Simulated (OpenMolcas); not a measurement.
# Fe⁴⁺ among point charges: CASSCF and CASPT2 levels and susceptibility

How does a field of 6 point charges split the states of Fe⁴⁺, and what χT follows?

Program: OpenMolcas 26.06. Level of theory: state-averaged CASSCF and CASPT2, spin-orbit coupling by RASSI with atomic mean-field integrals. These are calculated values, not measurements, unless marked.

**1. Starting point**

| Property | Result |
| --- | --- |
| Species | Fe⁴⁺ (iron, Z = 26, 22 electrons) |
| Basis | ANO-RCC-VDZP [5s4p2d1f], 34 functions |
| Scalar Hamiltonian | DKH2, point nucleus |
| Inactive shells | 1s 2s 2p 3s 3p |
| Active space | 4 electrons in 5 orbitals (3d) |
| Some configurations of this space | 3d4 |
| Orbitals | optimised for each spin and parity, averaged over all roots |

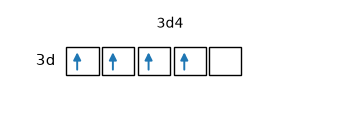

The shells outside the core, filled by Hund's rule for the drawing.

The ion sits among 6 point charges of -2 e arranged as an octahedron (Oh), 1.5 Å from the ion.

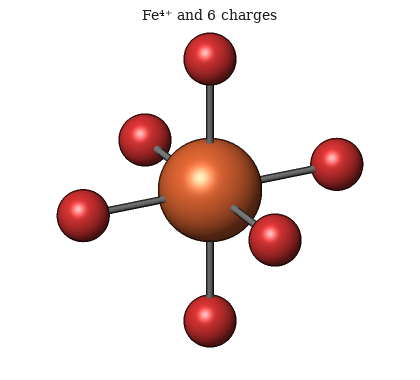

The ion and the point charges (red).

Each step is its own input file, run in one work folder so that later steps find the files of earlier ones. Labels, J, g values, rates, χT and fits are worked out afterwards by a script from the matrices that RASSI stores. The input lists half of the charges; inversion (Group=XYZ) makes the rest.

**2. Basis and integrals**

a.inp reads:

```
&GATEWAY
Coord
1

Fe 0.0 0.0 0.0
Basis=ANO-RCC-VDZP
Group=XYZ
NoMove
AngMom=0.0 0.0 0.0
AMFI
XField
3 Angstrom 0
1.500000 0.000000 0.000000 -2.000000
0.000000 1.500000 0.000000 -2.000000
0.000000 0.000000 1.500000 -2.000000
&SEWARD
```

Command:

```
$ OMP_NUM_THREADS=1 MOLCAS_MEM=1689 MOLCAS_PROJECT=a pymolcas a.inp > a.log
```

Output:

```text
Basis set label: FE.ANO-RCC...5S4P2D1F.

      Electronic valence basis set:
      ------------------
      Associated Effective Charge  26.000000 au
      Associated Actual Charge     26.000000 au
      Nuclear Model: Point charge

      Shell  nPrim  nBasis  Cartesian Spherical Contaminant
         s      21       5        X
         p      15       4        X
         d      10       2                 X
         f       6       1                 X
                  Relativistic Douglas-Kroll-Hess integrals:
                    - DKH order of Hamiltonian: 2
                    - DKH order of Properties : 0
                  Atomic mean-field integrals
```

**3. Reference wave functions, quintets of even parity, 5 roots**

a.inp reads:

```
&RASSCF
FileOrb=start.orb
Symmetry=1
Spin=5
nActEl=4 0 0
Inactive=3 6
Ras2=5 0
CIRoot=5 5 1
SDav=5
CIMx=300
Iter=120 100
PrWF=0.3
OrbListing=Nothing
MaxOrb=0
>>> COPY $Project.JobIph JOB001
```

start.orb holds the contracted functions of the basis, ordered by shell, or the orbitals of the step before.

Output, shortened:

```text
[...]
      Number of active orbitals                  5
[...]
      Spin quantum number                      2.0
[...]
      Active orbitals                            5   0
[...]
      Number of CSFs                             5
      Number of root(s) required                 5
[...]
      Convergence after  9 iterations
[...]
      Natural orbitals and occupation numbers for root  1
      sym 1:   1.000000   1.000000   0.000000   1.000000   1.000000
      Natural orbitals and occupation numbers for root  2
      sym 1:   1.000000   1.000000   1.000000   1.000000   0.000000
      Natural orbitals and occupation numbers for root  3
      sym 1:   1.000000   1.000000   1.000000  -0.000000   1.000000
::    RASSCF root number  1 Total energy:  -1284.46605819
::    RASSCF root number  2 Total energy:  -1284.46605819
::    RASSCF root number  3 Total energy:  -1284.42787565
::    RASSCF root number  4 Total energy:  -1284.42787565
::    RASSCF root number  5 Total energy:  -1284.42787565
```

**4. CASSCF: triplets of even parity, 45 roots**

a.inp reads:

```
&RASSCF
FileOrb=start.orb
Symmetry=1
Spin=3
nActEl=4 0 0
Inactive=3 6
Ras2=5 0
CIRoot=45 45 1
SDav=45
CIMx=300
Iter=120 100
PrWF=0.3
OrbListing=Nothing
MaxOrb=0
>>> COPY $Project.JobIph JOB002
```

Command:

```
$ OMP_NUM_THREADS=1 MOLCAS_MEM=1689 MOLCAS_PROJECT=a pymolcas a.inp > a.log
```

Output, shortened:

```text
[...]
      Number of active orbitals                  5
[...]
      Spin quantum number                      1.0
[...]
      Active orbitals                            5   0
[...]
      Number of CSFs                            45
      Number of root(s) required                45
[...]
      Convergence after  7 iterations
[...]
      Natural orbitals and occupation numbers for root  1
      sym 1:   1.014029   1.847388   0.114547   0.981440   0.042595
      Natural orbitals and occupation numbers for root  2
      sym 1:   1.828843   1.000046   0.040247   0.999770   0.131094
      Natural orbitals and occupation numbers for root  3
      sym 1:   1.014228   0.981248   0.042486   1.847305   0.114732
::    RASSCF root number  1 Total energy:  -1284.36925394
::    RASSCF root number  2 Total energy:  -1284.36925394
::    RASSCF root number  3 Total energy:  -1284.36925394
[...]
::    RASSCF root number 27 Total energy:  -1284.26299140
::    RASSCF root number 28 Total energy:  -1284.26046737
::    RASSCF root number 29 Total energy:  -1284.26046737
::    RASSCF root number 30 Total energy:  -1284.26046737
```

**5. CASSCF: singlets of even parity, 50 roots**

a.inp reads:

```
&RASSCF
FileOrb=start.orb
Symmetry=1
Spin=1
nActEl=4 0 0
Inactive=3 6
Ras2=5 0
CIRoot=50 50 1
SDav=50
CIMx=300
Iter=120 100
PrWF=0.3
OrbListing=Nothing
MaxOrb=0
>>> COPY $Project.JobIph JOB003
```

Command:

```
$ OMP_NUM_THREADS=1 MOLCAS_MEM=1689 MOLCAS_PROJECT=a pymolcas a.inp > a.log
```

Output, shortened:

```text
[...]
      Number of active orbitals                  5
[...]
      Spin quantum number                      0.0
[...]
      Active orbitals                            5   0
[...]
      Number of CSFs                            50
      Number of root(s) required                50
[...]
      Convergence after  7 iterations
[...]
      Natural orbitals and occupation numbers for root  1
      sym 1:   1.108679   1.820849   0.061286   0.885524   0.123663
      Natural orbitals and occupation numbers for root  2
      sym 1:   1.295420   0.747897   0.113282   1.773136   0.070264
      Natural orbitals and occupation numbers for root  3
      sym 1:   0.938968   1.793923   0.124895   1.051483   0.090731
::    RASSCF root number  1 Total energy:  -1284.30814611
::    RASSCF root number  2 Total energy:  -1284.30814611
::    RASSCF root number  3 Total energy:  -1284.30814611
[...]
::    RASSCF root number 27 Total energy:  -1284.18937202
::    RASSCF root number 28 Total energy:  -1284.17353395
::    RASSCF root number 29 Total energy:  -1284.16905958
::    RASSCF root number 30 Total energy:  -1284.16905958
```

**6. RASSI: spin-orbit coupling between the states**

a.inp reads:

```
&RASSI
NrOfJobIphs=3 5 45 50
1 2 3 4 5
1 2 3 4 5 6 7 8 9 10 11 12 13 14 15 16 17 18 19 20 21 22 23 24 25 26 27
28 29 30 31 32 33 34 35 36 37 38 39 40 41 42 43 44 45
1 2 3 4 5 6 7 8 9 10 11 12 13 14 15 16 17 18 19 20 21 22 23 24 25 26 27
28 29 30 31 32 33 34 35 36 37 38 39 40 41 42 43 44 45 46 47 48 49 50
IphNames
JOB001
JOB002
JOB003
EJob
SpinOrbit
DIPRint=1.0
SOCoupling=1000.0
Subsets=2
Property=9
'ANGMOM' 1 'ANGMOM' 2 'ANGMOM' 3 'MLTPL  1' 1 'MLTPL  1' 2 'MLTPL  1' 3
'AMFI' 1 'AMFI' 2 'AMFI' 3
SOProperty=3
'ANGMOM' 1 'ANGMOM' 2 'ANGMOM' 3
```

Command:

```
$ OMP_NUM_THREADS=1 MOLCAS_MEM=1689 MOLCAS_PROJECT=a pymolcas a.inp > a.log
```

Output, shortened:

```text
SPIN-FREE ENERGIES:
  (Shifted by EMIN (a.u.) =      -1284.4660581935)
 SF State       Relative EMIN(au)   Rel lowest level(eV)    D:o, cm**(-1)      L_eff
     1             0.0000000000        0.0000000000              0.0000         2.0
     2             0.0000000000        0.0000000000              0.0000         2.0
     3             0.0381825450        1.0389999807           8380.1000         2.0
     4             0.0381825450        1.0389999807           8380.1000         2.0
     5             0.0381825450        1.0389999807           8380.1000         2.0
     6             0.0968042572        2.6341780327          21246.0787         4.2
     7             0.0968042572        2.6341780327          21246.0787         4.2
     8             0.0968042572        2.6341780327          21246.0787         4.2
     9             0.1247580797        3.3948402933          27381.2335         4.9
    10             0.1247580797        3.3948402933          27381.2335         4.9
[...]
Eigenvalues of complex Hamiltonian:
   -----------------------------------
  (Shifted by EMIN (a.u.) =      -1284.4660581935)
 SO State       Relative EMIN(au)   Rel lowest level(eV)    D:o, cm**(-1)     J-value
     1            -0.0004906532        0.0000000000              0.0000         2.2
     2            -0.0003788233        0.0030430460             24.5438         1.5
     3            -0.0003788233        0.0030430460             24.5438         2.5
     4            -0.0003788233        0.0030430460             24.5438         2.5
     5            -0.0002676642        0.0060678386             48.9404         2.3
     6            -0.0002676642        0.0060678386             48.9404         2.3
     7            -0.0001745201        0.0086024194             69.3832         2.3
     8            -0.0001745201        0.0086024194             69.3832         2.3
     9            -0.0001745201        0.0086024194             69.3832         2.3
    10            -0.0000806459        0.0111568666             89.9862         2.4
    11             0.0368616757        1.0164086474           8197.8886         1.6
[...]
```

These steps took 24 s in all on 1 thread of Arm Neoverse V1, shared host.

States without spin-orbit coupling:

```
state  degeneracy  E (cm-1)  free-ion L (%)
   5E           2         0         D (100)
  5T2           3      8380         D (100)
  3T1           3     21246          H (56)
   3E           2     27381          H (95)
  3T1           3     28471          H (44)
  3T2           3     29238          H (49)
  3A2           1     31556         F (100)
  3A1           1     33003         G (100)
  1T2           3     34658          G (49)
   1E           2     35538          I (82)
  3T1           3     35783          H (69)
   3E           2     36905          G (83)
  3T2           3     37327          H (46)
  3T1           3     39404          G (54)
  1A1           1     40344          G (43)
  1A2           1     40760          I (98)
  1T2           3     41165          I (60)
  1T1           3     42827          I (52)
  3T2           3     44568          G (78)
  3T1           3     45122          F (40)
   3E           2     46724          D (85)
   1E           2     48349          G (72)
  1T2           3     48965          I (88)
  3T2           3     49455          D (92)
```

With spin-orbit coupling:

```json
{"E (cm-1)": "0.0", "Degeneracy": "1", "Label": "A1", "2S+1": "5"}
{"E (cm-1)": "24.5", "Degeneracy": "3", "Label": "T1", "2S+1": "5"}
{"E (cm-1)": "48.9", "Degeneracy": "2", "Label": "E", "2S+1": "5"}
{"E (cm-1)": "69.4", "Degeneracy": "3", "Label": "T2", "2S+1": "5"}
{"E (cm-1)": "90.0", "Degeneracy": "1", "Label": "A2", "2S+1": "5"}
{"E (cm-1)": "8198", "Degeneracy": "3", "Label": "T2", "2S+1": "5"}
{"E (cm-1)": "8211", "Degeneracy": "3", "Label": "T1", "2S+1": "5"}
{"E (cm-1)": "8227", "Degeneracy": "1", "Label": "A1", "2S+1": "5"}
{"E (cm-1)": "8602", "Degeneracy": "3", "Label": "T1", "2S+1": "5"}
{"E (cm-1)": "8610", "Degeneracy": "2", "Label": "E", "2S+1": "5"}
{"E (cm-1)": "8856", "Degeneracy": "3", "Label": "T2", "2S+1": "5"}
{"E (cm-1)": "21001", "Degeneracy": "1", "Label": "A1", "2S+1": "3"}
{"E (cm-1)": "21195", "Degeneracy": "3", "Label": "T1", "2S+1": "3"}
{"E (cm-1)": "21404", "Degeneracy": "3", "Label": "T2", "2S+1": "3"}
{"E (cm-1)": "21428", "Degeneracy": "2", "Label": "E", "2S+1": "3"}
{"E (cm-1)": "27423", "Degeneracy": "3", "Label": "T2", "2S+1": "3"}
{"E (cm-1)": "27437", "Degeneracy": "3", "Label": "T1", "2S+1": "3"}
{"E (cm-1)": "27800", "Degeneracy": "1", "Label": "A1", "2S+1": "3"}
{"E (cm-1)": "28179", "Degeneracy": "3", "Label": "T1", "2S+1": "3"}
{"E (cm-1)": "28917", "Degeneracy": "2", "Label": "E", "2S+1": "3"}
{"E (cm-1)": "28944", "Degeneracy": "3", "Label": "T2", "2S+1": "3"}
{"E (cm-1)": "29151", "Degeneracy": "2", "Label": "E", "2S+1": "3"}
{"E (cm-1)": "29211", "Degeneracy": "3", "Label": "T1", "2S+1": "3"}
{"E (cm-1)": "29426", "Degeneracy": "3", "Label": "T2", "2S+1": "3"}
```

The table of states holds 24 of 43 computed; the rest, higher up, is left out.

Powder χT (cm³ K/mol): 0.30 at 2 K, 0.74 at 5 K, 1.40 at 10 K, 2.10 at 20 K, 2.61 at 50 K, 2.75 at 100 K, 2.79 at 150 K, 2.81 at 200 K, 2.82 at 250 K, 2.83 at 300 K.

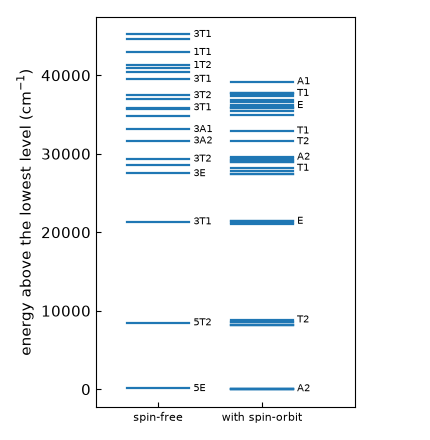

The states in the field without (left) and with (right) spin-orbit coupling.

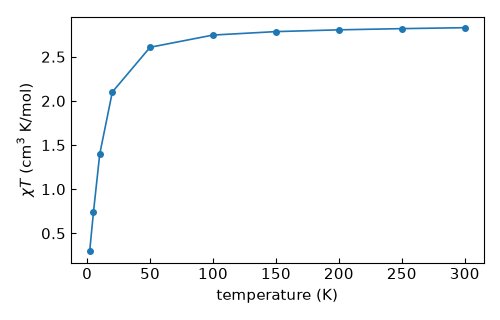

χT against temperature.

(Continued in part 2 of 2.)
